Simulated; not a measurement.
**Run report: Zn$_{15}$CuO$_{16}$, geometry relaxation (part 1 of 3)**

- system: Zn$_{15}$CuO$_{16}$ (defect cell, 32 atoms in the cell)
- method: DFT PBE, scalar-relativistic, plane waves, PAW, spin-polarised

The structure derives from a Materials Project entry. It belongs to a series of runs on one base structure; here: Cu on a Zn site (g), charge +0, atoms relaxed at the host's cell, started again with a moment of 3 μB. Figures and captions count atoms from 1; the log counts them from 0 in places.

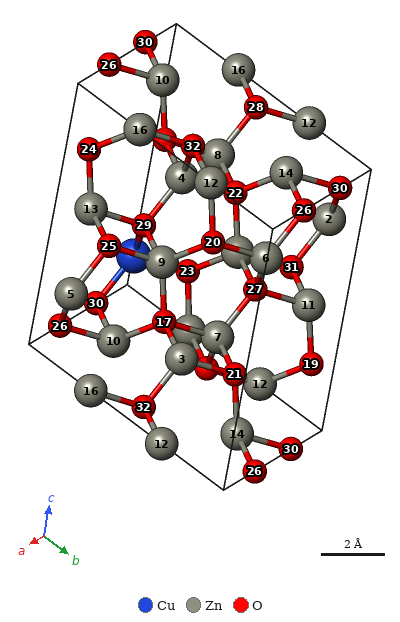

Figure 1. The structure as given in the input (ball-and-stick view of the cell of the calculation, seen slightly off an axis; atoms are numbered from 1 in the order of the input). An atom can appear more than once, as a periodic image.

## The input
```yaml
crystal:
  lattice:
    - [5.6084659216, 5.6084659216, 0.0]
    - [5.6084659216, -5.6084659216, 0.0]
    - [-5.6084659216, 0.0, -6.5582403426]
  atoms:
    - { symbol: Cu, position: [0.3065801376, 0.125, 0.25], spin: 3.0 }
    - { symbol: Zn, position: [0.0591068904, 0.8771102132, 0.7542204264] }
    - { symbol: Zn, position: [0.8091630053, 0.625, 0.25] }
    - { symbol: Zn, position: [0.554886464, 0.3728897868, 0.7457795736] }
    - { symbol: Zn, position: [0.9406665531, 0.125, 0.25] }
    - { symbol: Zn, position: [0.6931185783, 0.8746802103, 0.7493604206] }
    - { symbol: Zn, position: [0.4444446665, 0.625, 0.25] }
    - { symbol: Zn, position: [0.1937581577, 0.3753197897, 0.7506395794] }
    - { symbol: Zn, position: [0.7506733569, 0.4320670559, 0.4993321573] }
    - { symbol: Zn, position: [0.5013411996, 0.1827348986, 0.0006678427] }
    - { symbol: Zn, position: [0.249270111, 0.9315451245, 0.4991974526] }
    - { symbol: Zn, position: [7.26584e-05, 0.6823476719, 0.0008025474] }
    - { symbol: Zn, position: [0.7506733569, 0.0672651014, 0.4993321573] }
    - { symbol: Zn, position: [0.5013411996, 0.8179329441, 0.0006678427] }
    - { symbol: Zn, position: [0.249270111, 0.5676523281, 0.4991974526] }
    - { symbol: Zn, position: [7.26584e-05, 0.3184548755, 0.0008025474] }
    - { symbol: O, position: [0.6271322712, 0.4443220252, 0.25] }
    - { symbol: O, position: [0.3755216369, 0.1933660269, 0.7496710663] }
    - { symbol: O, position: [0.1181850703, 0.9426666257, 0.25] }
    - { symbol: O, position: [0.8758505706, 0.6936949606, 0.7503289337] }
    - { symbol: O, position: [0.6271322712, 0.8056779748, 0.25] }
    - { symbol: O, position: [0.3755216369, 0.5563050394, 0.7496710663] }
    - { symbol: O, position: [0.1181850703, 0.3073333743, 0.25] }
    - { symbol: O, position: [0.8758505706, 0.0566339731, 0.7503289337] }
    - { symbol: O, position: [0.9318536282, 0.2509256495, 0.501851299] }
    - { symbol: O, position: [0.6800023291, -0.0009256495, -0.001851299] }
    - { symbol: O, position: [0.4311367368, 0.7496441273, 0.4992882546] }
    - { symbol: O, position: [0.1818484822, 0.5003558727, 0.0007117454] }
    - { symbol: O, position: [0.5682994218, 0.2477124729, 0.4954249457] }
    - { symbol: O, position: [0.3228744761, 0.0022875271, 0.0045750543] }
    - { symbol: O, position: [0.0697609453, 0.751677584, 0.5033551679] }
    - { symbol: O, position: [0.8164057774, 0.498322416, -0.0033551679] }
  host:
    lattice:
      - [5.6084659216, 0.0, 0.0]
      - [0.0, 5.6084659216, 0.0]
      - [0.0, 0.0, 3.2791201713]
    atoms:
      - { symbol: Zn, position: [0.1816771469, 0.1816771469, 0.5] }
      - { symbol: Zn, position: [0.8183228531, 0.8183228531, 0.5] }
      - { symbol: Zn, position: [0.6816771469, 0.3183228531, 0.0] }
      - { symbol: Zn, position: [0.3183228531, 0.6816771469, 0.0] }
      - { symbol: O, position: [0.8184281469, 0.1815718531, 0.5] }
      - { symbol: O, position: [0.1815718531, 0.8184281469, 0.5] }
      - { symbol: O, position: [0.6815718531, 0.6815718531, 0.0] }
      - { symbol: O, position: [0.3184281469, 0.3184281469, 0.0] }
basis:
  ecutwfc: 420
  xc_grid: 2
kpoints:
  mp_grid: { grid: [2, 2, 2], shift: [0.0, 0.0, 0.0] }
hamiltonian:
  xc: pbe
scf:
  occupations: { method: gaussian, width: 0.01 }
output:
  forces: true
  stress: false
  eigenvalues: true
  populations: true
  charged_corrections:
    defect_position: [0.30667715, 0.125, 0.25]
    epsilon: [[10.5734, 0.0, 0.0], [0.0, 10.5734, 0.0], [0.0, 0.0, 9.4013]]
  write_density: true
  write_potential: true
  elf: true
  volumetric_format: npy
magnetization:
  spin_polarized: true
relax:
  adjacent_minimum: "off"
  f_tol: 0.025
  max_steps: 45
```

Hardware: 4 threads of Intel Xeon @ 2.50GHz (Skylake/Cascade Lake), 32 GiB of memory available, shared host.

Run as:
```bash
dft run input.yaml --threads 4 --pin off --max-ram 10240MiB --backend cpu --events-out ev --progress --plain --runs-dir out
```

## Log
```
Engine: dft, x86_64-unknown-linux-gnu
Pseudopotentials: kind: paw
Pseudopotential: Cu, paw, valence charge 19, recommended cutoff 420 eV (normal), Cu.paw
Pseudopotential: Zn, paw, valence charge 12, recommended cutoff 420 eV (normal), Zn.paw
Pseudopotential: O, paw, valence charge 6, recommended cutoff 420 eV (normal), O.paw
Functional definition: PBE
  parameter kappa = 0.804
  parameter beta = 0.06672455060314922
  exchange = pbe_x(kappa = kappa, mu = beta*pi^2/3)
  correlation = pbe_c(beta = beta)
Crystal: 32 atoms, lattice volume = 412.577 Å³
Basis set: ecut = 420 eV, 8089 PW (Γ), exchange–correlation on 108×108×120 points (8 copies of the dense FFT grid, shifted against one another)
Bands: 181, of which v1, the nominal top of the filled ones, is band 148 counted from 1 (147 counted from 0)
Symmetry: 4 space group operations
Space group: Imm2 (ITA 44), of the structure as read, at distance tolerance 7.4e-5 Å
Magnetic group: BNS 44.229 (UNI 327), of the structure as read, at distance tolerance 7.4e-5 Å
k-points: 5 of 8
Non-local potential: Cu, projectors of the file, l = 0: 3, l = 1: 2, l = 2: 3, l = 3: 1
Non-local potential: Zn, projectors of the file, l = 0: 2, l = 1: 2, l = 2: 3, l = 3: 1
Non-local potential: O, projectors of the file, l = 0: 2, l = 1: 2, l = 2: 1
PAW form: soft (Blöchl's): semilocal exchange-correlation on the pseudo side does not see the compensation charge
PAW one-centre angular grid: Cu, 590 points (default); XC on 64 Gauss nodes
PAW one-centre angular grid: Zn, 590 points (default); XC on 64 Gauss nodes
PAW one-centre angular grid: O, 110 points (default); XC on 64 Gauss nodes
Initial density: superposition of atomic densities (chi_scale 0.1, normalization cell, long waves kept (reshape's long-wave potential 0.02 eV rms))
Starting moments: Σ|m| = 3 μB on 1 of 32 sites
Initial wavefunctions: pseudopotential atomic-orbital guess
Functional: x = pbe(κ = 0.804, μ = 0.2195149727645171), c = pbe(β = 0.06672455060314922)
SCF iter   1: F=—  HF=-65497.992546 eV  |F-HF|=—  |Δ(HF+E_count)|=         —  Δρ=7.16e-2 (↑7.16e-2 ↓6.19e-2)  dr2=2.15e1  dr2_m=8.12e0  M=1.250 μB ∫|m|=1.314 μB  β_m=0.30  ethr=3.10e-3  ⟨swp⟩=6.0  Hψ=6601  notcnv=0  defer=6
preconditioner: auto → Resta (q_TF=auto, 2.580 Å⁻¹)  ε∞=6.3  [insulator: Δε(μ)=0.013 eV  Ē_g=13.466 eV  σ=0.010 eV  W_gap=0.64  n_scr=128 (ndim 8)  ℏωp=31.0 eV  f_vac=0.015  D(μ)=18.95/eV (n_scr^D=154)  ε∞_Penn≈6.3]
spin=Collinear: Resta preconditioning applied to the charge; magnetization (m = ρ↑ − ρ↓) channel mixes plain (no charge-response kernel on spin).
SCF iter   2: F=—  HF=-65493.736353 eV  |F-HF|=—  |Δ(HF+E_count)|=    4.26e0  Δρ=5.35e-2 (↑4.46e-2 ↓5.35e-2)  dr2=6.79e0  dr2_m=6.61e0  M=1.000 μB ∫|m|=1.061 μB  β_m=0.30  ethr=3.10e-3  ⟨swp⟩=2.0  Hψ=3446  notcnv=0  defer=254
SCF iter   3: F=—  HF=-65492.547707 eV  |F-HF|=—  |Δ(HF+E_count)|=    1.19e0  Δρ=3.46e-2 (↑3.46e-2 ↓1.32e-2)  dr2=3.47e0  dr2_m=1.61e0  M=1.250 μB ∫|m|=1.318 μB  β_m=0.30  ethr=2.30e-3  ⟨swp⟩=2.4  Hψ=3631  notcnv=0  defer=264
SCF iter   4: F=—  HF=-65492.139596 eV  |F-HF|=—  |Δ(HF+E_count)|=   4.08e-1  Δρ=2.54e-2 (↑2.29e-2 ↓2.54e-2)  dr2=4.77e-1  dr2_m=2.10e0  M=1.000 μB ∫|m|=1.068 μB  β_m=0.30  ethr=1.18e-3  ⟨swp⟩=2.2  Hψ=2160  notcnv=0  defer=261
SCF iter   5: F=—  HF=-65492.202142 eV  |F-HF|=—  |Δ(HF+E_count)|=   6.25e-2  Δρ=1.73e-2 (↑1.69e-2 ↓1.73e-2)  dr2=7.40e-2  dr2_m=1.07e0  M=1.000 μB ∫|m|=1.065 μB  β_m=0.30  ethr=1.62e-4  ⟨swp⟩=2.0  Hψ=3521  notcnv=0  defer=264
SCF iter   6: F=—  HF=-65492.311690 eV  |F-HF|=—  |Δ(HF+E_count)|=   1.10e-1  Δρ=1.43e-2 (↑1.19e-2 ↓1.43e-2)  dr2=8.26e-2  dr2_m=6.21e-1  M=1.000 μB ∫|m|=1.069 μB  β_m=0.30  ethr=2.51e-5  ⟨swp⟩=2.4  Hψ=2998  notcnv=0  defer=264
SCF iter   7: F=—  HF=-65492.338806 eV  |F-HF|=—  |Δ(HF+E_count)|=   2.71e-2  Δρ=9.95e-3 (↑8.39e-3 ↓9.95e-3)  dr2=1.96e-2  dr2_m=3.15e-1  M=1.000 μB ∫|m|=1.070 μB  β_m=0.30  ethr=2.51e-5  ⟨swp⟩=2.3  Hψ=2160  notcnv=0  defer=264
SCF iter   8: F=—  HF=-65492.351004 eV  |F-HF|=—  |Δ(HF+E_count)|=   1.22e-2  Δρ=6.82e-3 (↑6.16e-3 ↓6.82e-3)  dr2=4.59e-3  dr2_m=1.58e-1  M=1.000 μB ∫|m|=1.071 μB  β_m=0.30  ethr=6.63e-6  ⟨swp⟩=2.9  Hψ=2993  notcnv=0  defer=264
Mixer restart at iter 8: flushing history
spin-set hold released at iteration 8 (site moments contracting): the magnetisation degrees of freedom join the quasi-Newton model from the next iteration; the mixer history was flushed
SCF iter   9: F=—  HF=-65492.361204 eV  |F-HF|=—  |Δ(HF+E_count)|=   1.02e-2  Δρ=4.68e-3 (↑4.60e-3 ↓4.68e-3)  dr2=1.70e-3  dr2_m=8.08e-2  M=1.000 μB ∫|m|=1.072 μB  β_m=0.65  ethr=1.56e-6  ⟨swp⟩=2.1  Hψ=3221  notcnv=0  defer=264
SCF iter  10: F=—  HF=-65492.378898 eV  |F-HF|=—  |Δ(HF+E_count)|=   1.77e-2  Δρ=2.62e-3 (↑5.41e-4 ↓2.62e-3)  dr2=3.06e-2  dr2_m=4.42e-3  M=1.000 μB ∫|m|=1.072 μB  β_m=0.46  ethr=5.75e-7  ⟨swp⟩=2.6  Hψ=3253  notcnv=0  defer=264
SCF iter  11: F=—  HF=-65492.374287 eV  |F-HF|=—  |Δ(HF+E_count)|=   4.61e-3  Δρ=2.24e-4 (↑1.93e-4 ↓2.24e-4)  dr2=3.43e-4  dr2_m=5.19e-5  M=1.000 μB ∫|m|=1.075 μB  β_m=0.64  ethr=5.75e-7  ⟨swp⟩=3.0  Hψ=3175  notcnv=0  defer=264
SCF iter  12: F=—  HF=-65492.374435 eV  |F-HF|=—  |Δ(HF+E_count)|=   1.48e-4  Δρ=7.85e-5 (↑7.42e-5 ↓7.85e-5)  dr2=6.86e-5  dr2_m=8.46e-6  M=1.000 μB ∫|m|=1.076 μB  β_m=0.82  ethr=1.16e-7  ⟨swp⟩=2.4  Hψ=3167  notcnv=0  defer=264
SCF iter  13: F=—  HF=-65492.374494 eV  |F-HF|=—  |Δ(HF+E_count)|=   5.87e-5  Δρ=1.01e-4 (↑5.80e-5 ↓1.01e-4)  dr2=7.07e-5  dr2_m=3.35e-6  M=1.000 μB ∫|m|=1.077 μB  β_m=0.68  ethr=2.33e-8  ⟨swp⟩=2.0  Hψ=2883  notcnv=0  defer=264
SCF iter  14: F=-65492.374477 eV  HF=-65492.374476 eV  |F-HF|=1.66e-6  |Δ(HF+E_count)|=   1.84e-5  Δρ=2.85e-5 (↑2.35e-5 ↓2.85e-5)  dr2=8.49e-6  dr2_m=1.05e-7  M=1.000 μB ∫|m|=1.077 μB  ethr=5.30e-9  ⟨swp⟩=14.0  Hψ=16592  notcnv=0
SCF 1 converged in 14 iterations: F = -65492.374477 eV  dr2 = 8.49e-6
  greatest PAW one-centre occupation: 1.000 electrons in one spin orbital (limit 2), on the Cu atom at site 0 (counted from 0), in its partial waves of l = 0
relax step   1: F+E_penalty+E_count = -65492.37447725 eV  Δ(F+E_penalty+E_count) = +0.000e0 eV  max|allowed force component| = 1.415e-2 eV/Å  Δτ_max = 0.0000 Å  (14 SCF iters, dr2 threshold 1.56e-5 eV, accepted)
Initial density: handed on by an earlier stage of this run
Starting moments: Σ|m| = 3 μB on 1 of 32 sites; this step starts from the density that it was given
Initial wavefunctions: those handed on with the density
iter 1 solved again at ethr=2.87e-9 eV; its pass at ethr=3.10e-3 eV (dr2=8.47e-6 eV) is discarded
SCF iter   1: F=—  HF=-65492.374476 eV  |F-HF|=—  |Δ(HF+E_count)|=         —  Δρ=2.85e-5 (↑2.34e-5 ↓2.85e-5)  dr2=8.48e-6  dr2_m=1.06e-7  M=1.000 μB ∫|m|=1.077 μB  β_m=0.30  ethr=2.87e-9  ⟨swp⟩=1.0  Hψ=4261  notcnv=0
preconditioner: auto → Resta (q_TF=auto, 2.580 Å⁻¹)  ε∞=7.4  [insulator: Δε(μ)=0.041 eV  Ē_g=12.247 eV  σ=0.010 eV  W_gap=1.00  n_scr=128 (ndim 8)  ℏωp=31.0 eV  f_vac=0.082  D(μ)=0.33/eV (n_scr^D=0)  ε∞_Penn≈7.4]
spin=Collinear: Resta preconditioning applied to the charge; magnetization (m = ρ↑ − ρ↓) channel mixes plain (no charge-response kernel on spin).
SCF iter   2: F=—  HF=-65492.374477 eV  |F-HF|=—  |Δ(HF+E_count)|=   1.28e-6  Δρ=1.84e-5 (↑1.37e-5 ↓1.84e-5)  dr2=4.16e-6  dr2_m=1.64e-7  M=1.000 μB ∫|m|=1.077 μB  β_m=0.36  ethr=2.87e-9  ⟨swp⟩=2.0  Hψ=3011  notcnv=0
SCF iter   3: F=—  HF=-65492.374478 eV  |F-HF|=—  |Δ(HF+E_count)|=   1.48e-6  Δρ=1.14e-5 (↑1.12e-5 ↓1.14e-5)  dr2=2.62e-6  dr2_m=1.16e-8  M=1.000 μB ∫|m|=1.077 μB  β_m=0.59  ethr=1.41e-9  ⟨swp⟩=2.0  Hψ=1849  notcnv=0
SCF iter   4: F=—  HF=-65492.374481 eV  |F-HF|=—  |Δ(HF+E_count)|=   2.93e-6  Δρ=1.34e-5 (↑6.86e-6 ↓1.34e-5)  dr2=1.44e-6  dr2_m=7.09e-8  M=1.000 μB ∫|m|=1.077 μB  β_m=0.51  ethr=8.88e-10  ⟨swp⟩=2.0  Hψ=3015  notcnv=0
SCF iter   5: F=—  HF=-65492.374481 eV  |F-HF|=—  |Δ(HF+E_count)|=   1.78e-7  Δρ=2.52e-6 (↑2.52e-6 ↓2.22e-6)  dr2=1.14e-7  dr2_m=7.53e-10  M=1.000 μB ∫|m|=1.077 μB  β_m=0.72  ethr=4.90e-10  ⟨swp⟩=2.0  Hψ=2820  notcnv=0
SCF iter   6: F=—  HF=-65492.374482 eV  |F-HF|=—  |Δ(HF+E_count)|=   7.64e-8  Δρ=4.97e-6 (↑1.14e-6 ↓4.97e-6)  dr2=1.14e-7  dr2_m=1.55e-8  M=1.000 μB ∫|m|=1.077 μB  β_m=0.72  ethr=3.39e-11  ⟨swp⟩=9.0  Hψ=11334  notcnv=0
SCF iter   7: F=-65492.374482 eV  HF=-65492.374482 eV  |F-HF|=8.15e-10  |Δ(HF+E_count)|=   3.97e-9  Δρ=3.86e-7 (↑3.71e-7 ↓3.86e-7)  dr2=2.18e-9  dr2_m=3.04e-11  M=1.000 μB ∫|m|=1.077 μB  ethr=3.39e-11  ⟨swp⟩=5.4  Hψ=10236  notcnv=0
SCF 2 converged in 7 iterations: F = -65492.374482 eV  dr2 = 2.18e-9
relax step   2: F+E_penalty+E_count = -65492.37448153 eV  Δ(F+E_penalty+E_count) = -4.275e-6 eV  max|allowed force component| = 1.428e-2 eV/Å  Δτ_max = 0.0000 Å  (7 SCF iters, accepted)
```

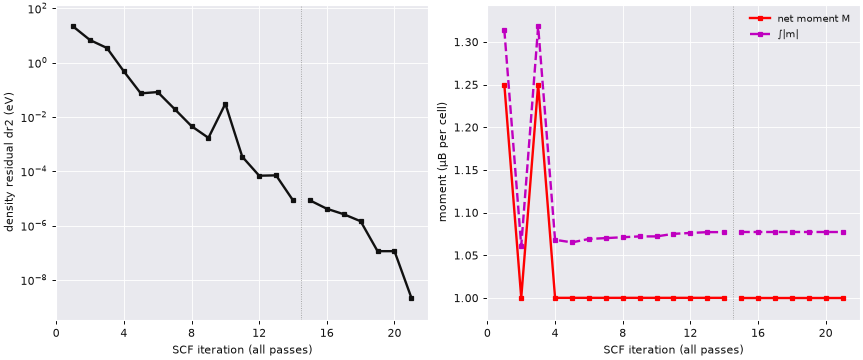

Figure 2. Convergence of the self-consistent field: density residual dr2 and magnetic moment against the SCF iteration. The dotted lines part the SCF passes of the relaxation: geometry steps, rejected trials and re-solves on a re-selected basis. The passes take 14 and 7 iterations. The net moment goes from 1.2 to 1.0 μB per cell.

```
SCF converged after 7 iterations
Magnetization: 1.0000 μB (148.0000 up, 147.0000 down)
Absolute magnetization: 1.0729 μB (∫|ρ↑−ρ↓|, with the PAW one-centre terms)
Spin contamination: 0.0020 ħ² per cell (⟨S²⟩ above its minimum at these occupations)
```

The PBE relaxation behind this (32 atoms in its input) took 39 s (wall time) on 4 threads of Intel Xeon Platinum 8259CL (Skylake/Cascade Lake). The machine was shared with other jobs. The program was a development build.
